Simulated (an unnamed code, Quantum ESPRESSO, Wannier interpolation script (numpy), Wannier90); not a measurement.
# Berry curvature and Hall response of LiTiTe2, part 2 of 3

Wanted: a Wannier model of LiTiTe2 with spin–orbit coupling, checked against the run, and its Hall response.

Quantum ESPRESSO and Wannier90; PBE, plane waves, spinors with spin–orbit coupling; Wannier interpolation.

So far. Step 2 (The state with spin–orbit coupling): The run ends ferromagnetic, in the typed pattern. Step 6 (Another try): Every frozen state needs a function of its own, and at some k-point this window holds more states than there are functions. The top of the frozen window has to come down.

## (7) Wannier90

Level of this step: PBE plane-wave DFT on spinors with spin-orbit coupling, PseudoDojo norm-conserving fully relativistic potentials; Wannier functions (Wannier90).

The subspace is chosen for smoothness across the zone with the frozen states kept; with no localisation steps the functions are the projections of the trial orbitals on that subspace.

w.win

```
num_wann = 28
num_bands = 44
exclude_bands = 1-30
dis_win_max = 17.98
dis_froz_max = 12.41
dis_num_iter = 100
dis_conv_tol = 1e-7
dis_mix_ratio = 0.8
num_iter = 0
conv_tol = 1e-6
conv_window = 4
num_print_cycles = 50
guiding_centres = true
spinors = true
spn_formatted = true
write_u_matrices = true
begin projections
f=0.000000,0.000000,0.000000:s;d
f=0.333333,0.666667,0.238636:s;p
f=0.666667,0.333333,0.761364:s;p
end projections
begin unit_cell_cart
ang
 4.00214553 0.00000000 0.00000000
 -2.00107277 3.46595970 0.00000000
 0.00000000 0.00000000 6.87854798
end unit_cell_cart
begin atoms_frac
Li 0.00000000 0.00000000 0.50000000
Ti 0.00000000 0.00000000 0.00000000
Te 0.33333333 0.66666667 0.23863635
Te 0.66666667 0.33333333 0.76136365
end atoms_frac
mp_grid = 4 4 3
begin kpoints
 0.0000000000 0.0000000000 0.0000000000
 0.0000000000 0.0000000000 0.3333333333
 0.0000000000 0.0000000000 0.6666666667
 ... (the rest of the uniform mesh)
end kpoints
```

On the command line:

```console
$ OMP_NUM_THREADS=1 mpirun -n 4 wannier90.x w > wannier90.out
```

What it wrote:

```text
[excerpt: banners, tables of k-points and intermediate centres left out]
                                    SYSTEM
                                    ------
                              Lattice Vectors (Ang)
                    a_1     4.002146   0.000000   0.000000
                    a_2    -2.001073   3.465960   0.000000
                    a_3     0.000000   0.000000   6.878548
                   Unit Cell Volume:      95.41423  (Ang^3)
                        Reciprocal-Space Vectors (Ang^-1)
                    b_1     1.569954   0.906413  -0.000000
                    b_2     0.000000   1.812827   0.000000
                    b_3     0.000000  -0.000000   0.913446
 *----------------------------------------------------------------------------*
 |   Site       Fractional Coordinate          Cartesian Coordinate (Ang)     |
 +----------------------------------------------------------------------------+
 | li   1   0.00000   0.00000   0.50000   |    0.00000   0.00000   3.43927    |
 | ti   1   0.00000   0.00000   0.00000   |    0.00000   0.00000   0.00000    |
 | te   1   0.33333   0.66667   0.23864   |   -0.00000   2.31064   1.64147    |
 | te   2   0.66667   0.33333   0.76136   |    2.00107   1.15532   5.23708    |
 *----------------------------------------------------------------------------*
[... cut ...]
  WF centre and spread   10  ( -0.000150,  0.007699,  0.000413 )     1.54008681
  WF centre and spread   11  (  0.000081,  0.000126,  0.000130 )     1.36711946
  WF centre and spread   12  ( -0.000241, -0.006753,  0.000909 )     1.54143612
  WF centre and spread   13  ( -0.004346,  2.312672,  1.616389 )     1.73303839
  WF centre and spread   14  (  0.000154,  2.311781,  1.613033 )     1.73865531
  WF centre and spread   15  ( -0.008512,  2.314700,  1.663256 )     3.17528428
  WF centre and spread   16  (  0.000766,  2.315644,  1.668527 )     3.09763115
  WF centre and spread   17  ( -0.004040,  2.333742,  1.738323 )     2.75481017
  WF centre and spread   18  (  0.000255,  2.351015,  1.720221 )     2.76828356
  WF centre and spread   19  (  0.000317,  2.288223,  1.738669 )     2.75359258
  WF centre and spread   20  (  0.000189,  2.262364,  1.713148 )     2.77482011
  WF centre and spread   21  (  1.997101,  1.157303,  5.260022 )     1.71990664
  WF centre and spread   22  (  2.001327,  1.156805,  5.254301 )     1.66793661
  WF centre and spread   23  (  1.990213,  1.159786,  5.213332 )     3.16694361
  WF centre and spread   24  (  2.001499,  1.155601,  5.208399 )     3.05080421
  WF centre and spread   25  (  2.003516,  1.133563,  5.142400 )     2.75896699
  WF centre and spread   26  (  2.001719,  1.132564,  5.099983 )     2.63534951
  WF centre and spread   27  (  2.001591,  1.181500,  5.141021 )     2.75724391
  WF centre and spread   28  (  2.001347,  1.180229,  5.096154 )     2.63592814
  Sum of centres and spreads ( 15.643997, 28.027607, 54.223333 )    72.46127184
         Spreads (Ang^2)       Omega I      =    48.724171746
        ================       Omega D      =     3.197664716
                               Omega OD     =    20.539435470
    Final Spread (Ang^2)       Omega Total  =    72.461271932
 Writing checkpoint file w.chk... done
 *---------------------------------------------------------------------------*
 |                               PLOTTING                                    |
 *---------------------------------------------------------------------------*
 *===========================================================================*
 *===========================================================================*
 All done: wannier90 exiting
```

Wannier90's subspace iteration was stopped at its cap, which is common practice; the check of the interpolation is the first test of the model.

This step gave:

* gauge-invariant spread: 48.72 Å²
* diagonal spread: 3.198 Å²
* off-diagonal spread: 20.54 Å²
* total spread: 72.46 Å²

## (8) Check of the interpolation

Before any sum the model is held against the path.

w.win

```
(the same file with)
geninterp = true
```

On the command line:

```console
$ OMP_NUM_THREADS=1 postw90.x w > geninterp.out
```

What it wrote:

```text
[excerpt: banners, tables of k-points and intermediate centres left out]
                                    SYSTEM
                                    ------
                              Lattice Vectors (Ang)
                    a_1     4.002146   0.000000   0.000000
                    a_2    -2.001073   3.465960   0.000000
                    a_3     0.000000   0.000000   6.878548
                   Unit Cell Volume:      95.41423  (Ang^3)
                        Reciprocal-Space Vectors (Ang^-1)
                    b_1     1.569954   0.906413  -0.000000
                    b_2     0.000000   1.812827   0.000000
                    b_3     0.000000  -0.000000   0.913446
 *----------------------------------------------------------------------------*
 |   Site       Fractional Coordinate          Cartesian Coordinate (Ang)     |
 +----------------------------------------------------------------------------+
 | li   1   0.00000   0.00000   0.50000   |    0.00000   0.00000   3.43927    |
 | ti   1   0.00000   0.00000   0.00000   |    0.00000   0.00000   0.00000    |
 | te   1   0.33333   0.66667   0.23864   |   -0.00000   2.31064   1.64147    |
 | te   2   0.66667   0.33333   0.76136   |    2.00107   1.15532   5.23708    |
 *----------------------------------------------------------------------------*
 *-------------------------------- POSTW90 -----------------------------------*
 |  Number of Wannier Functions               :                28             |
 |  Number of electrons per state             :                 1             |
 |  Scissor shift applied to conduction bands :             0.000             |
 |  Number of valence bands                   :       not defined             |
 |  Fermi energy (eV)                         :             0.000             |
[... cut ...]
 *----------------------------------------------------------------------------*
 *----------------------------------------------------------------------------*
 *------------------------Generic Band Interpolation--------------------------*
 |  Compute Properties at given k-points      :                 T             |
 |  Calculate band gradients                  :                 F             |
 |  Write data into a single file             :                 T             |
 *----------------------------------------------------------------------------*
 *---------------------------------- K-MESH ----------------------------------*
 +----------------------------------------------------------------------------+
 |                    Distance to Nearest-Neighbour Shells                    |
 |                    ------------------------------------                    |
 |          Shell             Distance (Ang^-1)          Multiplicity         |
 |          -----             -----------------          ------------         |
 +----------------------------------------------------------------------------+
 | The b-vectors are chosen automatically                                     |
 | The following shells are used:                       1,  2                 |
 +----------------------------------------------------------------------------+
 |                        Shell   # Nearest-Neighbours                        |
 |                        -----   --------------------                        |
 |                          1               2                                 |
 |                          2               6                                 |
 +----------------------------------------------------------------------------+
 | Completeness relation is fully satisfied [Eq. (B1), PRB 56, 12847 (1997)]  |
 +----------------------------------------------------------------------------+
 |                  b_k Vectors (Ang^-1) and Weights (Ang^2)                  |
 |                  ----------------------------------------                  |
 |            No.         b_k(x)      b_k(y)      b_k(z)        w_b           |
 |            ---        --------------------------------     --------        |
 +----------------------------------------------------------------------------+
 |                           b_k Directions (Ang^-1)                          |
 |                           -----------------------                          |
 |            No.           x           y           z                         |
 |            ---        --------------------------------                     |
 +----------------------------------------------------------------------------+
 Reading restart information from file w.chk :
 written on   at 22:06:57 ... done
 *---------------------------------------------------------------------------*
 |                      Generic Band Interpolation routines                  |
 *---------------------------------------------------------------------------*
 |                                All done.                                  |
 *---------------------------------------------------------------------------*
 *===========================================================================*
 *===========================================================================*
 All done: postw90 exiting
```

Wannier model against the run's bands. The electronic bands at the labelled points (eV, zero at the Fermi level; # counts the bands kept):

```csv
point,#10,#11,#12,#13,#14,#15,#16,#17
Γ,-0.32,-0.26,-0.25,-0.24,0.00,0.04,0.62,0.62
M,-2.18,-2.10,-2.08,-0.60,0.16,0.27,0.48,1.18
K,-3.07,-2.94,-2.92,-0.02,0.41,0.50,0.84,1.15
Γ,-0.32,-0.26,-0.25,-0.24,0.00,0.04,0.62,0.62
A,-0.68,-0.34,-0.34,-0.08,-0.05,0.17,0.59,0.60
L,-2.10,-1.60,-1.57,-0.89,-0.11,0.27,0.47,1.14
```

The same for DFT:

```csv
point,#10,#11,#12,#13,#14,#15,#16,#17
Γ,-0.32,-0.26,-0.25,-0.24,0.00,0.04,0.62,0.62
M,-2.18,-2.10,-2.08,-0.60,0.16,0.27,0.48,1.18
K,-2.93,-2.92,-2.88,0.05,0.44,0.50,0.94,1.20
Γ,-0.32,-0.26,-0.25,-0.24,0.00,0.04,0.62,0.62
A,-0.68,-0.34,-0.34,-0.09,-0.05,0.15,0.59,0.60
L,-2.11,-1.56,-1.55,-0.86,-0.09,0.27,0.48,1.14
```

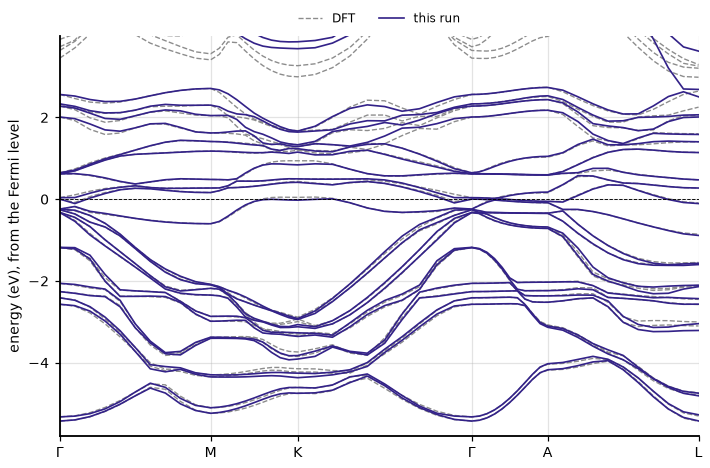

Electronic bands along the path; dashed: DFT.

Read from the output:

```
miss along the path near the Fermi energy, r.m.s.  : 0.0205 eV
miss along the path near the Fermi energy, largest : 0.1014 eV
```

## (9) Hall conductivity by postw90

postw90 sums the same curvature point by point at zero temperature, here on a coarse mesh as a check of size and sign.

w.win

```
(the same file with)
berry = true
berry_task = ahc
berry_kmesh = 24 24 18
berry_curv_adpt_kmesh = 5
berry_curv_adpt_kmesh_thresh = 100
fermi_energy_min = 8.6299
fermi_energy_max = 10.6299
fermi_energy_step = 0.1
```

On the command line:

```console
$ OMP_NUM_THREADS=1 mpirun -n 4 postw90.x w > ahc.out
```

What it wrote:

```text
[excerpt: banners, tables of k-points and intermediate centres left out]
                                    SYSTEM
                                    ------
                              Lattice Vectors (Ang)
                    a_1     4.002146   0.000000   0.000000
                    a_2    -2.001073   3.465960   0.000000
                    a_3     0.000000   0.000000   6.878548
                   Unit Cell Volume:      95.41423  (Ang^3)
                        Reciprocal-Space Vectors (Ang^-1)
                    b_1     1.569954   0.906413  -0.000000
                    b_2     0.000000   1.812827   0.000000
                    b_3     0.000000  -0.000000   0.913446
 *----------------------------------------------------------------------------*
 |   Site       Fractional Coordinate          Cartesian Coordinate (Ang)     |
 +----------------------------------------------------------------------------+
 | li   1   0.00000   0.00000   0.50000   |    0.00000   0.00000   3.43927    |
 | ti   1   0.00000   0.00000   0.00000   |    0.00000   0.00000   0.00000    |
 | te   1   0.33333   0.66667   0.23864   |   -0.00000   2.31064   1.64147    |
 | te   2   0.66667   0.33333   0.76136   |    2.00107   1.15532   5.23708    |
 *----------------------------------------------------------------------------*
 *-------------------------------- POSTW90 -----------------------------------*
 |  Number of Wannier Functions               :                28             |
 |  Number of electrons per state             :                 1             |
 |  Scissor shift applied to conduction bands :             0.000             |
 |  Number of valence bands                   :       not defined             |
 |  Fermi energy     :      21 steps from    8.630 to   10.630 eV             |
[... cut ...]
 ==========    -4.2096    -0.4745  -369.2787
 Fermi energy (ev):    9.6299
  Points triggering refinement:   18( 0.17%)
 AHC (S/cm)       x          y          z
 ==========    -0.7803    -3.0922  -192.9585
 Fermi energy (ev):    9.7299
  Points triggering refinement:   11( 0.11%)
 AHC (S/cm)       x          y          z
 ==========    -3.7473   -11.9331   -21.4936
 Fermi energy (ev):    9.8299
  Points triggering refinement:   10( 0.10%)
 AHC (S/cm)       x          y          z
 ==========   -17.1893    -3.1668    -2.7231
 Fermi energy (ev):    9.9299
  Points triggering refinement:  106( 1.02%)
 AHC (S/cm)       x          y          z
 ==========   -35.0772    34.7054   118.8857
 Fermi energy (ev):   10.0299
  Points triggering refinement:   79( 0.76%)
 AHC (S/cm)       x          y          z
 ==========    -6.1633     6.4318    60.4875
 Fermi energy (ev):   10.1299
  Points triggering refinement:   19( 0.18%)
 AHC (S/cm)       x          y          z
 ==========    13.9375    14.9728   -17.8358
 Fermi energy (ev):   10.2299
  Points triggering refinement:    8( 0.08%)
 AHC (S/cm)       x          y          z
 ==========     1.0092   -16.9214   -18.5864
 Fermi energy (ev):   10.3299
  Points triggering refinement:  126( 1.22%)
 AHC (S/cm)       x          y          z
 ==========     6.3940   -12.0983   358.6968
 Fermi energy (ev):   10.4299
  Points triggering refinement:   66( 0.64%)
 AHC (S/cm)       x          y          z
 ==========    -4.7630    38.4341   -50.4626
 Fermi energy (ev):   10.5299
  Points triggering refinement:   26( 0.25%)
 AHC (S/cm)       x          y          z
 ==========     2.3142    -0.4305    -2.6658
 Fermi energy (ev):   10.6299
  Points triggering refinement:   16( 0.15%)
 AHC (S/cm)       x          y          z
 ==========    -1.2211    -2.6565    -2.7425
 *===========================================================================*
 *===========================================================================*
 All done: postw90 exiting
```

T = 0 K, mesh [24, 24, 18]. The anomalous Hall conductivity by shift of the Fermi energy, zero at the Fermi energy typed for the model:

```csv
shift of the Fermi energy (eV),yz (S/cm),zx (S/cm),xy (S/cm)
-1.000,-0.7,-0.2,43.9
-0.900,-3.8,-13,82.9
-0.800,3.4,-10.9,137
-0.700,5.5,-10.2,150
-0.600,4.5,-16.8,245
-0.500,4.8,-4,277
-0.400,2.5,-8.6,513
-0.300,-3,-10.7,442
-0.200,-14.4,-7.9,-452
-0.100,-4.2,-0.5,-369
0.000,-0.8,-3.1,-193
0.100,-3.7,-11.9,-21.5
0.200,-17.2,-3.2,-2.7
0.300,-35.1,34.7,119
0.400,-6.2,6.4,60.5
0.500,13.9,15,-17.8
0.600,1,-16.9,-18.6
0.700,6.4,-12.1,359
0.800,-4.8,38.4,-50.5
0.900,2.3,-0.4,-2.7
1.000,-1.2,-2.7,-2.7
```

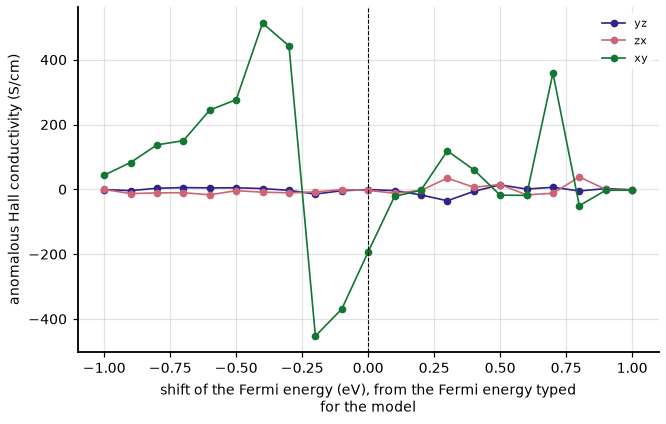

Anomalous Hall conductivity, plotted against shift of the Fermi energy.

The scan is centred on the Fermi energy typed for the model. At zero temperature and on this coarse mesh it is a rough check: at zero shift it gives (-1, -3, -193) S/cm, and the dense sum at 300 K, made further on, gives (0, 0, -152).

(Part 2 of 3 ends here.)

[Logs and program files are shortened in this print: banners, set-up blocks, solver, clock and traceback lines can be left out without a mark of their own.]

[Logs are printed without paths, hosts, clocks, repeated set-up lines and the standing remarks that a program may print on its own settings, such as how far it seeks lower states.]

[Hosts, paths, dates, database ids (printed as entryN), source tags and the programs' standing remarks are cut or masked in the printed files.]

[Where a cell is said to come from a database of computed structures, the database is the Materials Project.]

[Lattice constants of own cells that a recipe calls measured were typed without a cited source.]

[This study's Quantum ESPRESSO runs used version 7.5.]
